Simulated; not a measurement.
## SnP (Fm-3m): heat capacity C_V against temperature, fitted and tested on a withheld row

System: SnP (Fm-3m), 1 Sn and 1 P in the cell. Cell as run: a = 3.898, b = 3.898, c = 3.898 Å, angles 60.0, 60.0, 60.0°, 2 atoms. From the study “SnP (Fm-3m): phonons and vibrational spectra”.

Method: DFT PBEsol, scalar-relativistic, plane waves, PAW; PAW set soft_1. Settings shared by all rows: cutoff 420 eV, 16×16×16 k-mesh, 4×4×4 q-mesh, Methfessel-Paxton occupations, smearing width 0.2 eV, PAW set soft 1. The phonon runs are without spin polarisation, although the cell has an odd electron count. Spin-orbit coupling is left out, which can matter for the heavy elements here. These are harmonic frequencies at zero temperature: anharmonic shifts, linewidths and thermal expansion are left out.

Harmonic thermodynamic functions per atom, from the density of states. Interpolated from a 4×4×4 q mesh.

Computed values, one withheld:

```
temperature (K)  heat capacity C_V (J/mol-atom/K)
              0                              0.00
             50                              8.03
            100                             16.64
            200                             22.24
            300                             23.67
            400                             24.21
            500                                 ?
            600                             24.61
            700                             24.70
            800                             24.76
            900                             24.80
           1000                             24.82
```

**Question.** What heat capacity C_V should the row at temperature = 500 K hold? Fit a suitable law to the other rows.

**Law.** At high temperature the harmonic heat capacity approaches 3R as C_V = 3R (1 − Θ²/20T² + b/T⁴), a parabola in 1/T², with Θ the second-moment Debye temperature. Only rows above 0.85 × 3R are used. In symbols, C_V = c0 + c1 w + c2 w², w = 10⁴/T², with heat capacity C_V in J/mol-atom/K.

**Fit.** Least squares on 8 rows gives c0 = 24.9432, c1 = -12.0032 and c2 = 4.7649.

| temperature (K) | w | computed | fit | computed − fit |
| --- | --- | --- | --- | --- |
| 200 | 0.25 | 22.24 | 22.240 | 0.000 |
| 300 | 0.11111 | 23.67 | 23.668 | 0.002 |
| 400 | 0.0625 | 24.21 | 24.212 | -0.002 |
| 600 | 0.027778 | 24.61 | 24.613 | -0.003 |
| 700 | 0.020408 | 24.70 | 24.700 | 0.000 |
| 800 | 0.015625 | 24.76 | 24.757 | 0.003 |
| 900 | 0.012346 | 24.80 | 24.796 | 0.004 |
| 1000 | 0.01 | 24.82 | 24.824 | -0.004 |

The intercept, 24.94, stands against 3R = 24.94 J/(mol K). From the linear term, Θ = √(−20 × 10⁴ c1 / c0) = 310 K.

**Prediction.** At temperature = 500 K, w = 0.04, so the law predicts 24.471 J/mol-atom/K. The computed value is 24.47 J/mol-atom/K, within one unit of its last digit of the prediction. The row lies between fitted rows, so this is an interpolation. The miss is of the size of the rounding of the printed values.

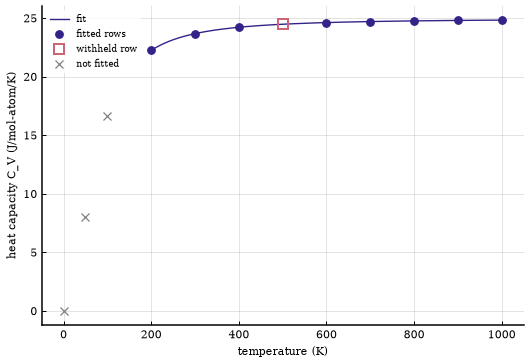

The rows, the fitted law and the withheld row.

Measured cost: 8.9 min on 4 threads of Arm Neoverse V1, shared host (DFPT phonons, PBEsol, SnP, 2 atoms, k-mesh 16×16×16, cutoff 420 eV, q-mesh 4×4×4).

[Logs are printed without paths, hosts, clocks, repeated set-up lines and the standing remarks that a program may print on its own settings, such as how far it seeks lower states.]

[Hosts, paths, dates, database ids (printed as entryN), source tags and the programs' standing remarks are cut or masked in the printed files.]
